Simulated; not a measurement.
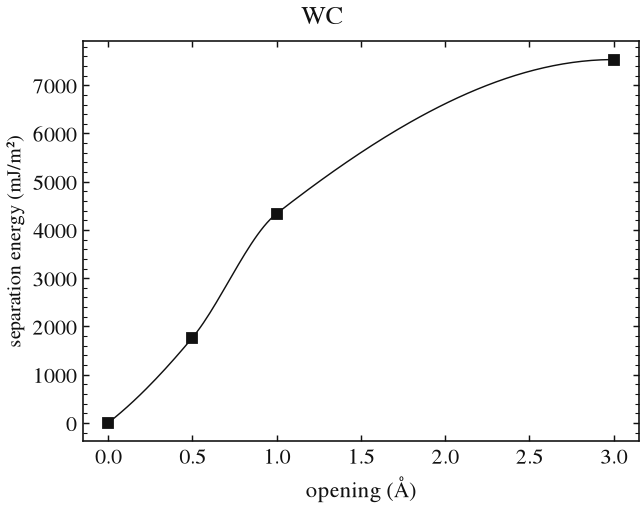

Plotted: separation energy against opening for WC, space group Fm-3m (No. 225).

Structure:
```xyz
12
Lattice="2.1727 -2.1727 0.0000 2.1727 0.0000 -2.1727 8.6907 8.6907 8.6907" Properties=species:S:1:pos:R:3 pbc="T T T"
W     3.2590    1.0863    1.0863
W     3.2590   -1.0863   -1.0863
W     3.2590    3.2590    3.2590
W     7.6044    5.4317    5.4317
W     7.6044    3.2590    3.2590
W     7.6044    7.6044    7.6044
C     5.4317    1.0863    1.0863
C     1.0863    1.0863    1.0863
C     5.4317    3.2590    3.2590
C     9.7771    5.4317    5.4317
C     9.7771    3.2590    3.2590
C     9.7771    7.6044    7.6044
```

How it was computed, with an electronic-structure code: rigid opening of a crystal across a plane by lengthening cell vector c along the normal, one cut a cell, unrelaxed, by plane-wave density functional theory with PAW datasets, free energies less that of the undisturbed cell; scalar-relativistic. Level: PBEsol, no spin polarisation.

| setting | value |
| --- | --- |
| wave cutoff | 420 eV |
| k mesh | 22×22×4 |
| occupations | Gaussian |
| smearing width | 0.15 eV |
| k shift | (0, 0, 0) (mesh steps) |
| start | relaxed |
| height of the cut | 0 (fraction of cell vector c) |

Q: Read off the course of the separation energy.

A: It rises from 0.0 mJ/m² at opening 0.0 Å to 7532.1 mJ/m² at 3.0 Å.

Cost: 4 of the runs behind this (PBEsol single point; inputs of 12 atoms) needed 60 to 89 s of wall time each, on 2 threads of Arm Neoverse V2. Launch command: `dft run input.yaml --threads 2 --pin off --max-ram 5120MiB --backend cpu --events-out ev --progress --plain --runs-dir out`. The hosts were shared with other jobs. The program was a development build.
